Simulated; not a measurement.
# NbFeO$_{4}$: geometry relaxation (part 1 of 3)

NbFeO$_{4}$ (P2/c, 12 atoms in the cell), computed with DFT PBE, scalar-relativistic, plane waves, PAW, spin-polarised.

The structure derives from an entry of the Crystallography Open Database. Figures and captions count atoms from 1; the log counts them from 0 in places.

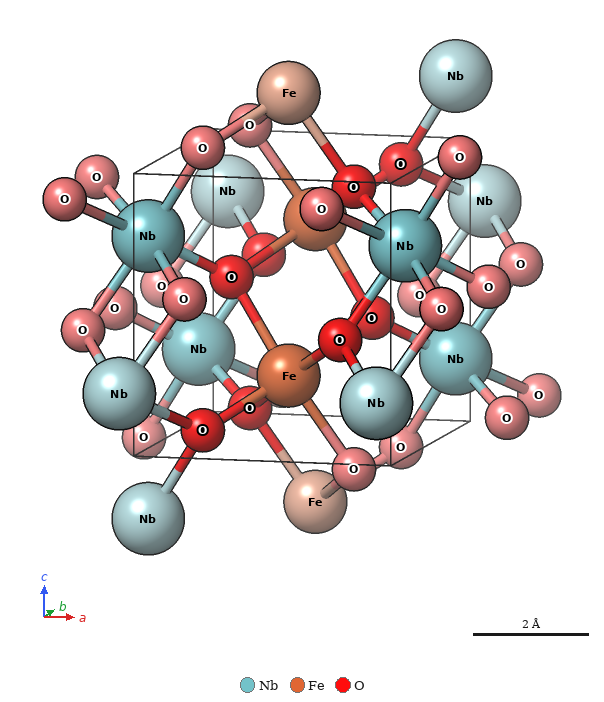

The structure as given in the input (ball-and-stick view of the cell of the calculation, seen slightly off an axis; neighbours outside the cell are drawn fainter). Near neighbours in the crystal (not all of them lie inside the picture): Nb has 6 O at 1.86 to 2.16 Å; Fe has 6 O at 1.92 to 2.11 Å; O has 1 Fe at 1.92 Å and 2 Nb at 2.01 to 2.16 Å; O has 2 Fe at 2.01 to 2.11 Å and 1 Nb at 1.86 Å.

**The input**
```yaml
crystal:
  lattice:
    - [4.637, 0.0, 0.0]
    - [0.0, 5.607, 0.0]
    - [-0.0052276092, 0.0, 4.9919972628]
  atoms:
    - { symbol: Nb, position: [0.0, 0.8176, 0.25] }
    - { symbol: Nb, position: [0.0, 0.1824, 0.75] }
    - { symbol: Fe, position: [0.5, 0.3313, 0.25], spin: 5.0 }
    - { symbol: Fe, position: [0.5, 0.6687, 0.75], spin: 5.0 }
    - { symbol: O, position: [0.767, 0.884, 0.919] }
    - { symbol: O, position: [0.233, 0.884, 0.581] }
    - { symbol: O, position: [0.233, 0.116, 0.081] }
    - { symbol: O, position: [0.767, 0.116, 0.419] }
    - { symbol: O, position: [0.738, 0.616, 0.418] }
    - { symbol: O, position: [0.262, 0.616, 0.082] }
    - { symbol: O, position: [0.262, 0.384, 0.582] }
    - { symbol: O, position: [0.738, 0.384, 0.918] }
basis:
  ecutwfc: 420
  ecutrho_ratio: 4
kpoints:
  mp_grid: { grid: [6, 6, 6] }
hamiltonian:
  xc: pbe
scf:
  occupations: { method: gaussian, width: 0.05 }
output:
  forces: true
  stress: true
  eigenvalues: true
  populations: true
magnetization:
  spin_polarized: true
relax:
  f_tol: 0.01
  max_steps: 60
  cell: { stress_tol: 0.04 }
```

Run on 4 threads of Intel Xeon @ 2.50GHz (Skylake/Cascade Lake), 189 GiB of memory available, shared host.

Launch command:
```bash
dft run input.yaml --threads 4 --pin off --max-ram 10240MiB --backend cpu --events-out ev --progress --plain --runs-dir out
```

**The program's output**
```
Warning: where an SCF of this run starts from atoms to list the orders of its open shells, Fe (sites 2, 3, from 0) starts with 4.00 μB on its 3d shell, in the place of the 5.00 μB that the deck gives it: its open shells can hold no more by Hund's first rule. To start from spheres of the given moment, type scf.initial_density.shell_occupations: []
Engine: dft, x86_64-unknown-linux-gnu
Pseudopotentials: kind: paw
Pseudopotential: Nb, paw, valence charge 13, recommended cutoff 420 eV (normal), Nb.paw
Pseudopotential: Fe, paw, valence charge 16, recommended cutoff 420 eV (normal), Fe.paw
Pseudopotential: O, paw, valence charge 6, recommended cutoff 420 eV (normal), O.paw
Functional definition: PBE
  parameter kappa = 0.804
  parameter beta = 0.06672455060314922
  exchange = pbe_x(kappa = kappa, mu = beta*pi^2/3)
  correlation = pbe_c(beta = beta)
Crystal: 12 atoms, lattice volume = 129.790 Å³
Basis set: ecut = 420 eV, 2553 PW (Γ), exchange–correlation on 64×80×72 points (8 copies of the dense FFT grid, shifted against one another)
Bands: 70, of which v1, the nominal top of the filled ones, is band 53 counted from 1 (52 counted from 0)
Symmetry: 4 space group operations
Space group: P2/c (ITA 13), of the structure as read, at distance tolerance 5.1e-5 Å
Magnetic group: BNS 13.65 (UNI 72), of the structure as read, at distance tolerance 5.1e-5 Å
k-points: 80 of 216
Non-local potential: Nb, projectors of the file, l = 0: 3, l = 1: 2, l = 2: 2, l = 3: 1
Non-local potential: Fe, projectors of the file, l = 0: 3, l = 1: 2, l = 2: 3, l = 3: 1
Non-local potential: O, projectors of the file, l = 0: 2, l = 1: 2, l = 2: 1
PAW form: soft (Blöchl's): semilocal exchange-correlation on the pseudo side does not see the compensation charge
PAW one-centre angular grid: Nb, 590 points (default); XC on 64 Gauss nodes
PAW one-centre angular grid: Fe, 590 points (default); XC on 64 Gauss nodes
PAW one-centre angular grid: O, 110 points (default); XC on 64 Gauss nodes
Initial density: superposition of atomic densities (chi_scale 0.1, normalization cell, long waves kept (reshape's long-wave potential 0.01 eV rms))
Starting moments: Σ|m| = 10 μB on 2 of 12 sites
Initial wavefunctions: pseudopotential atomic-orbital guess
Functional: x = pbe(κ = 0.804, μ = 0.2195149727645171), c = pbe(β = 0.06672455060314922)
SCF iter   1: F=—  HF=-22611.308188 eV  |F-HF|=—  |Δ(HF+E_count)|=         —  Δρ=7.73e-2 (↑7.73e-2 ↓3.50e-2)  dr2=1.30e1  dr2_m=1.55e0  M=9.918 μB ∫|m|=9.918 μB  β_m=0.30  ethr=3.10e-3  ⟨swp⟩=6.1  Hψ=38204  notcnv=0  defer=6
Mixer restart at iter 1: flushing history
preconditioner: auto → Kerker (q_TF=auto, 2.638 Å⁻¹)  [metal: Δε(μ)=0.006 eV  Ē_g=14.672 eV  σ=0.050 eV  W_gap=0.07  n_scr=38 (ndim 8)  ℏωp=30.2 eV  f_vac=0.000  D(μ)=2.22/eV (n_scr^D=10)]
spin=Collinear: Kerker preconditioning applied to the charge; magnetization (m = ρ↑ − ρ↓) channel mixes plain (no charge-response kernel on spin).
SCF iter   2: F=—  HF=-22609.780320 eV  |F-HF|=—  |Δ(HF+E_count)|=    1.53e0  Δρ=4.48e-2 (↑4.48e-2 ↓2.80e-2)  dr2=4.17e0  dr2_m=7.48e-1  M=9.964 μB ∫|m|=9.965 μB  β_m=0.49  ethr=3.10e-3  ⟨swp⟩=2.3  Hψ=19859  notcnv=0  defer=1440
SCF iter   3: F=—  HF=-22609.425451 eV  |F-HF|=—  |Δ(HF+E_count)|=   3.55e-1  Δρ=1.38e-2 (↑1.12e-2 ↓1.38e-2)  dr2=3.08e-1  dr2_m=5.55e-2  M=9.999 μB ∫|m|=10.006 μB  β_m=0.65  ethr=3.10e-3  ⟨swp⟩=2.5  Hψ=18878  notcnv=0  defer=1440
SCF iter   4: F=—  HF=-22609.486213 eV  |F-HF|=—  |Δ(HF+E_count)|=   6.08e-2  Δρ=6.83e-3 (↑4.21e-3 ↓6.83e-3)  dr2=1.20e-1  dr2_m=3.88e-3  M=10.000 μB ∫|m|=10.018 μB  β_m=0.62  ethr=2.91e-4  ⟨swp⟩=2.5  Hψ=20060  notcnv=0  defer=1413
SCF iter   5: F=—  HF=-22609.490291 eV  |F-HF|=—  |Δ(HF+E_count)|=         —  Δρ=3.40e-3 (↑1.34e-3 ↓3.40e-3)  dr2=2.53e-2  dr2_m=2.50e-3  M=10.000 μB ∫|m|=10.020 μB  β_m=0.62  ethr=1.13e-4  ⟨swp⟩=2.5  Hψ=18668  notcnv=0  defer=1413
Mixer restart at iter 5: flushing history
SCF iter   6: F=—  HF=-22609.496061 eV  |F-HF|=—  |Δ(HF+E_count)|=   5.77e-3  Δρ=1.34e-3 (↑1.15e-3 ↓1.34e-3)  dr2=7.15e-3  dr2_m=4.92e-4  M=10.000 μB ∫|m|=10.020 μB  β_m=0.81  ethr=2.38e-5  ⟨swp⟩=2.6  Hψ=16567  notcnv=0  defer=1413
SCF iter   7: F=—  HF=-22609.502042 eV  |F-HF|=—  |Δ(HF+E_count)|=   5.98e-3  Δρ=5.08e-4 (↑5.08e-4 ↓4.24e-4)  dr2=1.86e-3  dr2_m=4.80e-5  M=10.000 μB ∫|m|=10.019 μB  β_m=0.83  ethr=6.74e-6  ⟨swp⟩=2.0  Hψ=16565  notcnv=0  defer=1413
SCF iter   8: F=—  HF=-22609.502547 eV  |F-HF|=—  |Δ(HF+E_count)|=   5.05e-4  Δρ=5.20e-4 (↑2.95e-4 ↓5.20e-4)  dr2=1.03e-3  dr2_m=3.55e-5  M=10.000 μB ∫|m|=10.019 μB  β_m=0.92  ethr=1.76e-6  ⟨swp⟩=2.4  Hψ=17640  notcnv=0  defer=1413
SCF iter   9: F=—  HF=-22609.502762 eV  |F-HF|=—  |Δ(HF+E_count)|=   2.15e-4  Δρ=3.70e-4 (↑3.70e-4 ↓3.13e-4)  dr2=4.91e-4  dr2_m=5.04e-6  M=10.000 μB ∫|m|=10.019 μB  β_m=0.78  ethr=9.76e-7  ⟨swp⟩=2.0  Hψ=20259  notcnv=0  defer=1413
SCF iter  10: F=—  HF=-22609.502754 eV  |F-HF|=—  |Δ(HF+E_count)|=   7.76e-6  Δρ=1.52e-4 (↑7.27e-5 ↓1.52e-4)  dr2=5.45e-5  dr2_m=4.93e-6  M=10.000 μB ∫|m|=10.019 μB  β_m=0.89  ethr=4.63e-7  ⟨swp⟩=2.0  Hψ=16898  notcnv=0  defer=1413
SCF iter  11: F=—  HF=-22609.502759 eV  |F-HF|=—  |Δ(HF+E_count)|=   5.01e-6  Δρ=8.03e-5 (↑2.70e-5 ↓8.03e-5)  dr2=1.12e-5  dr2_m=1.19e-6  M=10.000 μB ∫|m|=10.019 μB  β_m=0.95  ethr=5.14e-8  ⟨swp⟩=2.0  Hψ=15622  notcnv=0  defer=1413
SCF iter  12: F=—  HF=-22609.502764 eV  |F-HF|=—  |Δ(HF+E_count)|=   4.68e-6  Δρ=1.25e-5 (↑1.25e-5 ↓1.10e-5)  dr2=8.48e-7  dr2_m=3.40e-9  M=10.000 μB ∫|m|=10.019 μB  β_m=0.97  ethr=1.05e-8  ⟨swp⟩=2.4  Hψ=20291  notcnv=0  defer=1413
SCF iter  13: F=—  HF=-22609.502764 eV  |F-HF|=—  |Δ(HF+E_count)|=   2.75e-7  Δρ=6.73e-6 (↑4.92e-6 ↓6.73e-6)  dr2=1.61e-7  dr2_m=7.10e-9  M=10.000 μB ∫|m|=10.019 μB  β_m=0.99  ethr=8.00e-10  ⟨swp⟩=2.0  Hψ=16917  notcnv=0  defer=1413
SCF iter  14: F=—  HF=-22609.502764 eV  |F-HF|=—  |Δ(HF+E_count)|=   3.69e-8  Δρ=1.38e-6 (↑1.38e-6 ↓1.17e-6)  dr2=6.61e-9  dr2_m=3.18e-10  M=10.000 μB ∫|m|=10.019 μB  β_m=0.99  ethr=1.52e-10  ⟨swp⟩=2.0  Hψ=16367  notcnv=0  defer=1413
SCF iter  15: F=-22609.502764 eV  HF=-22609.502764 eV  |F-HF|=1.32e-9  |Δ(HF+E_count)|=   4.17e-9  Δρ=8.78e-7 (↑5.06e-7 ↓8.78e-7)  dr2=2.06e-9  dr2_m=1.21e-10  M=10.000 μB ∫|m|=10.019 μB  ethr=6.24e-12  ⟨swp⟩=8.3  Hψ=42859  notcnv=0
SCF 1 converged in 15 iterations: F = -22609.502764 eV  dr2 = 2.06e-9
  greatest PAW one-centre occupation: 1.003 electrons in one spin orbital (limit 2), on the Fe atom at site 3 (counted from 0), in its partial waves of l = 1
relax step   1: F+E_penalty+E_count = -22609.50276414 eV  Δ(F+E_penalty+E_count) = +0.000e0 eV  max|allowed force component| = 5.724e-1 eV/Å  Δτ_max = 0.0000 Å  P = +6.810 GPa  Ω = 129.790 Å³  (15 SCF iters, dr2 threshold 1.00e-7 eV, accepted)
Crystal: 12 atoms, lattice volume = 133.297 Å³
Basis set: ecut = 420 eV, 2609 PW (Γ), exchange–correlation on 64×80×72 points (8 copies of the dense FFT grid, shifted against one another)
Initial density: handed on by an earlier stage of this run
Starting moments: Σ|m| = 10 μB on 2 of 12 sites; this step starts from the density that it was given
Initial wavefunctions: those handed on with the density
iter 1 solved again at ethr=2.27e-5 eV; its pass at ethr=3.10e-3 eV (dr2=2.41e-2 eV) is discarded
SCF iter   1: F=—  HF=-22609.609625 eV  |F-HF|=—  |Δ(HF+E_count)|=         —  Δρ=3.53e-3 (↑3.09e-3 ↓3.53e-3)  dr2=2.46e-2  dr2_m=5.54e-3  M=10.000 μB ∫|m|=10.023 μB  β_m=0.65  ethr=2.27e-5  ⟨swp⟩=1.9  Hψ=46918  notcnv=0
preconditioner: auto → Resta (q_TF=auto, 2.626 Å⁻¹)  ε∞=7.6  [insulator: Δε(μ)=0.369 eV  Ē_g=10.779 eV  σ=0.050 eV  W_gap=1.00  n_scr=38 (ndim 8)  ℏωp=27.7 eV  f_vac=0.029  D(μ)=0.00/eV (n_scr^D=0)  ε∞_Penn≈7.6]
spin=Collinear: Resta preconditioning applied to the charge; magnetization (m = ρ↑ − ρ↓) channel mixes plain (no charge-response kernel on spin).
SCF iter   2: F=—  HF=-22609.620350 eV  |F-HF|=—  |Δ(HF+E_count)|=   1.07e-2  Δρ=1.41e-3 (↑1.30e-3 ↓1.41e-3)  dr2=3.91e-3  dr2_m=9.08e-4  M=10.000 μB ∫|m|=10.021 μB  β_m=0.58  ethr=2.27e-5  ⟨swp⟩=2.0  Hψ=18131  notcnv=0
SCF iter   3: F=—  HF=-22609.624763 eV  |F-HF|=—  |Δ(HF+E_count)|=   4.41e-3  Δρ=7.55e-4 (↑5.76e-4 ↓7.55e-4)  dr2=1.41e-3  dr2_m=2.25e-4  M=10.000 μB ∫|m|=10.021 μB  β_m=0.78  ethr=3.69e-6  ⟨swp⟩=2.0  Hψ=18493  notcnv=0
SCF iter   4: F=—  HF=-22609.626266 eV  |F-HF|=—  |Δ(HF+E_count)|=   1.50e-3  Δρ=5.28e-4 (↑2.82e-4 ↓5.28e-4)  dr2=9.52e-4  dr2_m=4.83e-5  M=10.000 μB ∫|m|=10.020 μB  β_m=0.88  ethr=1.33e-6  ⟨swp⟩=2.3  Hψ=16533  notcnv=0
SCF iter   5: F=—  HF=-22609.626570 eV  |F-HF|=—  |Δ(HF+E_count)|=   3.05e-4  Δρ=2.10e-4 (↑2.10e-4 ↓1.00e-4)  dr2=6.15e-5  dr2_m=1.15e-5  M=10.000 μB ∫|m|=10.020 μB  β_m=0.92  ethr=8.98e-7  ⟨swp⟩=2.0  Hψ=20474  notcnv=0
SCF iter   6: F=—  HF=-22609.626548 eV  |F-HF|=—  |Δ(HF+E_count)|=   2.23e-5  Δρ=7.15e-5 (↑5.23e-5 ↓7.15e-5)  dr2=1.17e-5  dr2_m=4.12e-7  M=10.000 μB ∫|m|=10.020 μB  β_m=0.91  ethr=5.80e-8  ⟨swp⟩=2.0  Hψ=18033  notcnv=0
SCF iter   7: F=—  HF=-22609.626554 eV  |F-HF|=—  |Δ(HF+E_count)|=   6.28e-6  Δρ=3.84e-5 (↑1.72e-5 ↓3.84e-5)  dr2=2.70e-6  dr2_m=3.15e-7  M=10.000 μB ∫|m|=10.020 μB  β_m=0.95  ethr=1.10e-8  ⟨swp⟩=2.0  Hψ=17017  notcnv=0
SCF iter   8: F=—  HF=-22609.626558 eV  |F-HF|=—  |Δ(HF+E_count)|=   3.51e-6  Δρ=1.21e-5 (↑6.11e-6 ↓1.21e-5)  dr2=4.14e-7  dr2_m=4.50e-8  M=10.000 μB ∫|m|=10.020 μB  β_m=0.98  ethr=2.55e-9  ⟨swp⟩=2.0  Hψ=19676  notcnv=0
SCF iter   9: F=-22609.626558 eV  HF=-22609.626558 eV  |F-HF|=1.92e-8  |Δ(HF+E_count)|=   4.35e-7  Δρ=1.52e-6 (↑1.51e-6 ↓1.52e-6)  dr2=1.37e-8  dr2_m=1.41e-10  M=10.000 μB ∫|m|=10.020 μB  ethr=3.90e-10  ⟨swp⟩=2.0  Hψ=35976  notcnv=0
SCF 2 converged in 9 iterations: F = -22609.626558 eV  dr2 = 1.37e-8
relax step   2: F+E_penalty+E_count = -22609.62655811 eV  Δ(F+E_penalty+E_count) = -1.238e-1 eV  max|allowed force component| = 2.581e-1 eV/Å  Δτ_max = 0.0400 Å  P = +0.871 GPa  Ω = 133.297 Å³  energy of the carried Pulay correction = -1.576e-2 eV  (9 SCF iters, dr2 threshold 1.20e-6 eV, accepted)
[... from here on the SCF iterations and repeated set-up lines of each step are left out, up to the last step ...]
SCF 3 converged in 8 iterations: F = -22609.639958 eV  dr2 = 2.00e-7
relax step   3: F+E_penalty+E_count = -22609.63995781 eV  Δ(F+E_penalty+E_count) = -1.340e-2 eV  max|allowed force component| = 1.108e-1 eV/Å  Δτ_max = 0.0114 Å  P = -0.143 GPa  Ω = 134.132 Å³  energy of the carried Pulay correction = -1.945e-2 eV  (8 SCF iters, dr2 threshold 1.20e-6 eV, accepted)
SCF 4 converged in 7 iterations: F = -22609.643519 eV  dr2 = 6.27e-7
relax step   4: F+E_penalty+E_count = -22609.64351945 eV  Δ(F+E_penalty+E_count) = -3.562e-3 eV  max|allowed force component| = 4.518e-2 eV/Å  Δτ_max = 0.0088 Å  P = -0.132 GPa  Ω = 134.233 Å³  energy of the carried Pulay correction = -1.990e-2 eV  (7 SCF iters, dr2 threshold 9.92e-7 eV, accepted)
SCF 5 converged in 7 iterations: F = -22609.643194 eV  dr2 = 4.70e-7
relax step   5: F+E_penalty+E_count = -22609.64319407 eV  Δ(F+E_penalty+E_count) = +3.254e-4 eV  max|allowed force component| = 1.361e-1 eV/Å  Δτ_max = 0.0113 Å  P = -0.191 GPa  Ω = 134.265 Å³  energy of the carried Pulay correction = -2.004e-2 eV  (7 SCF iters, dr2 threshold 5.56e-7 eV, rejected (line search))
SCF 6 converged in 12 iterations: F = -22609.645323 eV  dr2 = 1.08e-12
relax step   6: F+E_penalty+E_count = -22609.64532262 eV  Δ(F+E_penalty+E_count) = -1.803e-3 eV  max|allowed force component| = 1.661e-2 eV/Å  Δτ_max = 0.0051 Å  P = -0.015 GPa  Ω = 134.144 Å³  energy of the carried Pulay correction = -1.950e-2 eV  (12 SCF iters, accepted)
SCF 7 converged in 7 iterations: F = -22609.645684 eV  dr2 = 2.71e-8
```

The PBE cell relaxation behind this (12 atoms in its input) took 9.7 min of wall time on 4 threads of Intel Xeon at 2.5 GHz (Skylake/Cascade Lake). The machine was shared with other jobs. The program was a development build.
